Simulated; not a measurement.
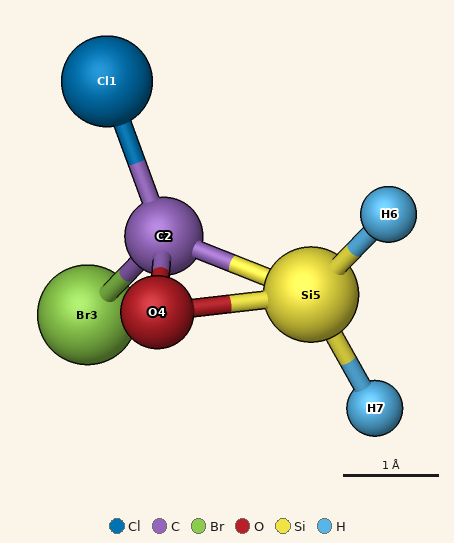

Fig. 1: The input geometry (ball-and-stick view, seen at a tilt; atoms are numbered from 1 in the order of the input). Bond lengths as drawn: Br–C 1.93 Å, C–Cl 1.75 Å, C–O 1.41 Å, C–Si 1.81 Å, H–Si 1.47 Å and O–Si 1.69 Å.

**Run report: CH$_{2}$BrClOSi (charge −2), single-point calculation**

CH$_{2}$BrClOSi, charge −2, computed with RKS CAM-B3LYP-d4/cc-pVTZ-DK.

Some settings of this run were made unusual or wrong on purpose. The geometry comes from this level: PBE0-D4/def2-TZVP. Figures and captions count atoms from 1; the log counts them from 0 in places.

### The input
```yaml
crystal:
  periodic: [false, false, false]
  atoms:
    - {symbol: Cl, position_ang: [-0.382488, -1.581840, 1.654900]}
    - {symbol: C, position_ang: [-0.129768, -0.797239, 0.108325]}
    - {symbol: Br, position_ang: [-0.729336, -1.913031, -1.350358]}
    - {symbol: O, position_ang: [1.175357, -0.304409, -0.069447]}
    - {symbol: Si, position_ang: [0.093958, 0.990851, -0.086145]}
    - {symbol: H, position_ang: [0.145340, 1.885747, 1.085019]}
    - {symbol: H, position_ang: [-0.111862, 1.651920, -1.387994]}
basis:
  gaussian: {orbitals: cc-pVTZ-DK}
total_charge: -2
hamiltonian: {xc: {name: CAM-B3LYP}, dispersion: d4}
output: {forces: true}
```

Run as:
```bash
dft run in.yaml --threads 4 --pin off --events-out ev --progress --plain --max-ram 10444MiB
```

### What the program printed
```
Functional definition: CAM-B3LYP
  name "CAM-B3LYP"
  cite "Yanai, Tew & Handy, Chem. Phys. Lett. 393, 51 (2004) doi:10.1016/j.cplett.2004.06.011"
  cite "Iikura, Tsuneda, Yanai & Hirao, J. Chem. Phys. 115, 3540 (2001) doi:10.1063/1.1383587"
  cite "Becke, Phys. Rev. A 38, 3098 (1988) doi:10.1103/PhysRevA.38.3098"
  cite "Lee, Yang & Parr, Phys. Rev. B 37, 785 (1988) doi:10.1103/PhysRevB.37.785"
  cite "Vosko, Wilk & Nusair, Can. J. Phys. 58, 1200 (1980) doi:10.1139/p80-159"
  parameter alpha = 0.19
  parameter beta = 0.46
  parameter omega = 0.33/bohr
  parameter ac = 0.81
  # Exact exchange under (alpha + beta erf(omega r))/r, Becke's under what is left of 1/r.
  exchange = (1 - alpha - beta)*b88_x + beta*b88_x_sr(omega) + alpha*exact_x + beta*exact_x_lr(omega)
  correlation = (1 - ac)*vwn5_c + ac*lyp_c
1426 factors; their error is unknown
268 factors; integrals over basis functions are off by at most 4.0e-5 eV
mean field evaluation 1: about -94485.2168 eV, gradient 5.2e1 eV
mean field evaluation 2: about -94465.4235 eV, gradient 1.1e2 eV
mean field evaluation 4: about -94492.5150 eV, gradient 8.8e0 eV
mean field evaluation 8: about -94492.6793 eV, gradient 1.5e-1 eV
mean field evaluation 16: about -94492.9711 eV, gradient 4.5e-3 eV
mean field -94492.97107562 eV, -3472.5526373929 hartree, gradient 4.4e-5 eV, S^2 0.000000; 0 other end points of the search recorded, 0 dependent functions left out
the calculation of the forces begins
reference -94492.97119492 eV, -3472.5526417770 hartree; 42, 42 occupied and 157, 157 virtual orbitals, 1426 factors
Total energy: -94493.22090984 eV, -3472.5618186310 hartree
Relativity: scalar
Atom 0 at    -0.382488    -1.581840     1.654900 Å, force    -0.241610    -1.851941     3.494241 eV/Å
Atom 1 at    -0.129768    -0.797239     0.108325 Å, force     1.235628     2.328250     0.047240 eV/Å
Atom 2 at    -0.729336    -1.913031    -1.350358 Å, force    -1.337612    -3.123905    -3.671208 eV/Å
Atom 3 at     1.175357    -0.304409    -0.069447 Å, force     0.885981    -1.156560     0.262941 eV/Å
Atom 4 at     0.093958     0.990851    -0.086145 Å, force    -1.176519     3.387178    -0.062317 eV/Å
Atom 5 at     0.145340     1.885747     1.085019 Å, force     0.389613     0.242404     0.067646 eV/Å
Atom 6 at    -0.111862     1.651920    -1.387994 Å, force     0.244519     0.174575    -0.138543 eV/Å
Dipole moment:    -0.252576    -1.268692    -0.172979 e Å
```

### What the run reported

| quantity | value |
| --- | --- |
| outcome | converged |
| total energy | −94493.2209 eV |
| mean-field energy | −94492.9712 eV |
| dispersion energy | −0.2497 eV |
| SCF solution under orbital rotations | stable |
| largest force (length of the vector) | 5.003 eV/Å |
| hardware | 4 threads of Intel Xeon @ 2.50GHz, 15 GiB of memory available, shared host |
| wall time | 6.5 s (CPU time 23 s) |
| peak memory | 0.78 GiB |

### What went wrong

A setting was made wrong on purpose: charge. The program still converged, but the numbers can't be taken as results for the intended system.
